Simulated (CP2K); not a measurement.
# BLYP-D3(BJ)/DZVP-MOLOPT-SR-GTH (core potential) run of C4H5N (pyrrole)

What is the vertical ionisation energy of C4H5N (pyrrole) at BLYP-D3(BJ)/DZVP-MOLOPT-SR-GTH (core potential)? 

The calculation is run with CP2K 2026.2.

**Measured values to compare with.**

From NIST CCCBDB, for the gas: dipole moment 1.84 D.

The session ends by setting its results against them.

### Step 1. The molecule

C4H5N has 10 atoms, charge 0, and is taken as a singlet. SMILES: `c1cc[nH]c1`. The coordinates come from a PBE0-D4/def2-TZVP relaxation.

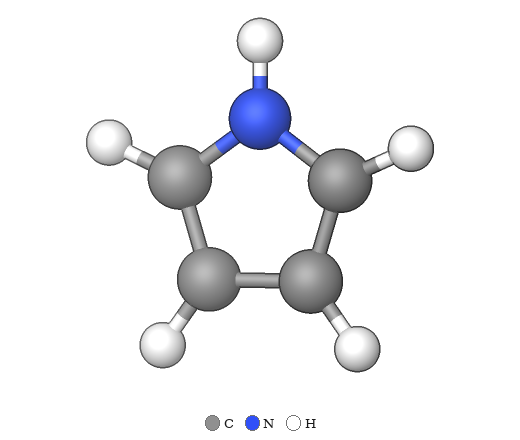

The structure, seen from a chosen angle (carbon grey, nitrogen blue, hydrogen white).

### Step 2. The energy at BLYP-D3(BJ)/DZVP-MOLOPT-SR-GTH (core potential)

Input file qs.inp:

```
&GLOBAL
  PROJECT qs
  RUN_TYPE ENERGY
  PRINT_LEVEL MEDIUM
&END GLOBAL

&FORCE_EVAL
  METHOD QS
  &DFT
    BASIS_SET_FILE_NAME BASIS_MOLOPT
    POTENTIAL_FILE_NAME GTH_POTENTIALS
    CHARGE 0
    MULTIPLICITY 1
    # Quickstep
    &QS
      METHOD GPW
      EPS_DEFAULT 1.0E-10
    &END QS
    # real-space grids
    &MGRID
      CUTOFF 400
      REL_CUTOFF 50
      NGRIDS 4
    &END MGRID
    # isolated system
    &POISSON
      PERIODIC NONE
      POISSON_SOLVER MULTIPOLE
    &END POISSON
    # SCF settings
    &SCF
      SCF_GUESS ATOMIC
      EPS_SCF 1.0E-06
      MAX_SCF 150
      ADDED_MOS 3
      &DIAGONALIZATION
        ALGORITHM STANDARD
      &END DIAGONALIZATION
      &MIXING
        METHOD DIRECT_P_MIXING
        ALPHA 0.4
      &END MIXING
    &END SCF
    # functional
    &XC
      &XC_FUNCTIONAL BLYP
      &END XC_FUNCTIONAL
      &VDW_POTENTIAL
        POTENTIAL_TYPE PAIR_POTENTIAL
        &PAIR_POTENTIAL
          TYPE DFTD3(BJ)
          PARAMETER_FILE_NAME dftd3.dat
          REFERENCE_FUNCTIONAL BLYP
          R_CUTOFF 15
        &END PAIR_POTENTIAL
      &END VDW_POTENTIAL
    &END XC
    # extra output
    &PRINT
      &MOMENTS
        PERIODIC F
        REFERENCE COM
        MAX_MOMENT 1
      &END MOMENTS
      &MO ON
        ENERGIES T
        OCCUPATION_NUMBERS T
        NDIGITS 6
        &EACH
          QS_SCF 0
        &END EACH
        ADD_LAST NUMERIC
      &END MO
      &HIRSHFELD OFF
      &END HIRSHFELD
    &END PRINT
  &END DFT
  &SUBSYS
    &CELL
      ABC [angstrom] 9.7 10.9 10.6
      PERIODIC NONE
    &END CELL
    &COORD
      UNIT bohr
      C      0.7267887     1.1226863    -1.8073341
      C      1.4176725    -1.3689176    -1.1145605
      C      0.1706423    -1.9318670     1.0858366
      N     -1.2385265     0.1249109     1.7355245
      C     -0.9185959     1.9961177    -0.0064251
      H      1.3630595     2.1607129    -3.4419472
      H      2.6862457    -2.6112236    -2.1153594
      H      0.1746107    -3.6175027     2.2293099
      H     -2.3468509     0.2437747     3.2686593
      H     -1.8780098     3.7843655     0.1713982
    &END COORD
    &TOPOLOGY
      &CENTER_COORDINATES
      &END CENTER_COORDINATES
    &END TOPOLOGY
    &KIND C
      BASIS_SET DZVP-MOLOPT-SR-GTH-q4
      POTENTIAL GTH-BLYP-q4
    &END KIND
    &KIND N
      BASIS_SET DZVP-MOLOPT-SR-GTH-q5
      POTENTIAL GTH-BLYP-q5
    &END KIND
    &KIND H
      BASIS_SET DZVP-MOLOPT-SR-GTH-q1
      POTENTIAL GTH-BLYP-q1
    &END KIND
  &END SUBSYS
&END FORCE_EVAL
```

Run with:

```console
$ OMP_NUM_THREADS=1 cp2k.psmp -i qs.inp -o qs.out
```

The program printed:

```text
CP2K| version string:                                       CP2K version 2026.2
 CP2K| Input file name                                                    qs.inp

[... 223 lines left out ...]
  Decoupling Energy:                                               0.0001176370
[... 7 lines left out ...]
  Decoupling Energy:                                               0.0001567599
[... 7 lines left out ...]
  Decoupling Energy:                                               0.0001595777
[... 7 lines left out ...]
  Decoupling Energy:                                               0.0001595727
[... 13 lines left out ...]
  Exchange-correlation energy:                                -11.22432579003370
[... 34 lines left out ...]
  Dipole moment [Debye]
[... 39 lines left out ...]
 -------------------------------------------------------------------------------
```

It took 14 s on 1 thread of Arm Neoverse V2, shared host; peak memory 0.87 GiB.

### Step 3. The doublet cation, same level

Input file molecule.xyz:

```xyz
10

C      0.384600     0.594100    -0.956400
C      0.750200    -0.724400    -0.589800
C      0.090300    -1.022300     0.574600
N     -0.655400     0.066100     0.918400
C     -0.486100     1.056300    -0.003400
H      0.721300     1.143400    -1.821400
H      1.421500    -1.381800    -1.119400
H      0.092400    -1.914300     1.179700
H     -1.241900     0.129000     1.729700
H     -0.993800     2.002600     0.090700
```

Input file mol.inp:

```
&GLOBAL
    PROJECT_NAME mol
    RUN_TYPE ENERGY
    PRINT_LEVEL MEDIUM
&END GLOBAL

&FORCE_EVAL
    METHOD QUICKSTEP
    &DFT
        BASIS_SET_FILE_NAME BASIS_MOLOPT
        POTENTIAL_FILE_NAME GTH_POTENTIALS
        CHARGE 1
        MULTIPLICITY 2
        SPIN_POLARIZED T
        &QS
            METHOD GPW
            EPS_DEFAULT 1.0E-10
        &END QS
        &MGRID
            CUTOFF 400
            REL_CUTOFF 50
            NGRIDS 4
        &END MGRID
        &POISSON
            PERIODIC NONE
            POISSON_SOLVER MULTIPOLE
        &END POISSON
        &SCF
            SCF_GUESS ATOMIC
            EPS_SCF 1.0E-06
            MAX_SCF 30
            &OT
                MINIMIZER CG
                PRECONDITIONER FULL_ALL
            &END OT
            &OUTER_SCF
                EPS_SCF 1.0E-06
                MAX_SCF 8
            &END OUTER_SCF
        &END SCF
        &XC
            &XC_FUNCTIONAL BLYP
            &END XC_FUNCTIONAL
            &VDW_POTENTIAL
                POTENTIAL_TYPE PAIR_POTENTIAL
                &PAIR_POTENTIAL
                    TYPE DFTD3(BJ)
                    PARAMETER_FILE_NAME dftd3.dat
                    REFERENCE_FUNCTIONAL BLYP
                    R_CUTOFF 15
                &END PAIR_POTENTIAL
            &END VDW_POTENTIAL
        &END XC
        &PRINT
            &MOMENTS
                PERIODIC F
                REFERENCE COM
                MAX_MOMENT 1
            &END MOMENTS
            &MO_CUBES
                NLUMO 3
                NHOMO -1
                WRITE_CUBE F
            &END MO_CUBES
            &HIRSHFELD OFF
            &END HIRSHFELD
        &END PRINT
    &END DFT
    &SUBSYS
        &CELL
            ABC 9.7 10.9 10.6
            PERIODIC NONE
        &END CELL
        &TOPOLOGY
            COORD_FILE_NAME molecule.xyz
            COORD_FILE_FORMAT XYZ
            &CENTER_COORDINATES
            &END CENTER_COORDINATES
        &END TOPOLOGY
        &KIND C
            BASIS_SET DZVP-MOLOPT-SR-GTH-q4
            POTENTIAL GTH-BLYP-q4
        &END KIND
        &KIND N
            BASIS_SET DZVP-MOLOPT-SR-GTH-q5
            POTENTIAL GTH-BLYP-q5
        &END KIND
        &KIND H
            BASIS_SET DZVP-MOLOPT-SR-GTH-q1
            POTENTIAL GTH-BLYP-q1
        &END KIND
    &END SUBSYS
&END FORCE_EVAL
```

Run with:

```console
$ OMP_NUM_THREADS=1 cp2k.psmp -i mol.inp > mol.out 2>&1
```

The program printed:

```text
CP2K| version string:                                       CP2K version 2026.2
 CP2K| Input file name                                                   mol.inp

[... 256 lines left out ...]
  Decoupling Energy:                                               0.0831999992
[... 29 lines left out ...]
  Decoupling Energy:                                               0.0829150598
[... 29 lines left out ...]
  Decoupling Energy:                                               0.0829275787
[... 29 lines left out ...]
  Decoupling Energy:                                               0.0829584789
[... 45 lines left out ...]
  Decoupling Energy:                                               0.0829737253
[... 29 lines left out ...]
  Decoupling Energy:                                               0.0829757735
[... 76 lines left out ...]
 OT| Eigensolver reached convergence in 121 iterations
[... 42 lines left out ...]
 -------------------------------------------------------------------------------
```

Run time: 1.7 min. Hardware: 1 thread of Arm Neoverse V2, shared host; peak memory 1.1 GiB.

### Step 4. Outcome

Level: BLYP-D3(BJ)/DZVP-MOLOPT-SR-GTH (core potential).

| quantity | value |
| --- | --- |
| singlet C4H5N: total energy | -35.54299 Eh |
| singlet C4H5N: dipole moment | 1.83 D |
| singlet C4H5N: HOMO energy | -4.73 eV |
| singlet C4H5N: LUMO energy | 0.51 eV |
| singlet C4H5N: HOMO–LUMO gap | 5.24 eV |
| singlet C4H5N: dispersion energy | -42.46 kJ/mol |
| doublet cation: total energy | -35.25091 Eh |
| doublet cation: HOMO energy (highest over α and β) | -12.22 eV |
| doublet cation: LUMO energy (lowest over α and β) | -11.15 eV |
| doublet cation: dispersion energy | -42.46 kJ/mol |
| doublet cation: ⟨S²⟩ | 0.759 |
| vertical ionisation energy (to the doublet cation) | 7.948 eV |

**Reading.** Removing an electron at fixed nuclei costs 7.95 eV (183 kcal/mol). −ε(HOMO) before ionisation, 4.73 eV, is 3.22 eV below this ionisation energy. Mulliken charges (singlet C4H5N) run from -0.09 on C1 to +0.11 on H9. At BLYP-D3(BJ)/DZVP-MOLOPT-SR-GTH: Experiment gives 1.84 D for the dipole moment (NIST CCCBDB), so the computed value is 0.01 D (0.7 %) too low.
